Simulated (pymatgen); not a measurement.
# Two forms of HIO₄ told apart by their powder lines

HIO₄ is shown here in two structures: monoclinic C2 with a = 9.563 Å, b = 6.942 Å, c = 5.085 Å and β = 98.9°, and monoclinic P2₁/c with a = 5.105 Å, b = 6.316 Å, c = 10.323 Å and β = 113.4°; both cells were computed by DFT. Both patterns are computed, not measured: kinematic X-ray intensities for Cu Kα radiation (1.5418 Å) from 2° to 40°, with the atoms at rest and neutral spherical atoms. Lines under 2 % of the strongest are left out.

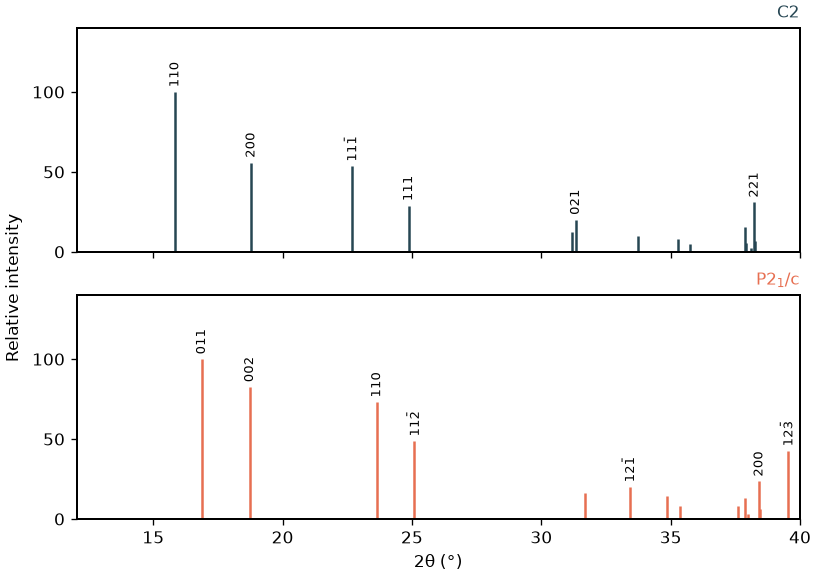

A line at 15.84° (100 %) points to C2: P2₁/c has none within 0.6° of it. A line at 16.87° (100 %) points to P2₁/c: C2 has none within 0.6° of it. The C2 form takes 13.9 Å³ an atom, the P2₁/c form 12.7 Å³. The simulation doesn't tell which of the two is stable.

Run times and hardware (pymatgen, X-ray powder pattern, HIO4): 2 runs, 3.2 to 4.6 s each, on 1 thread of AMD EPYC 7R43 (Zen 3), shared host.
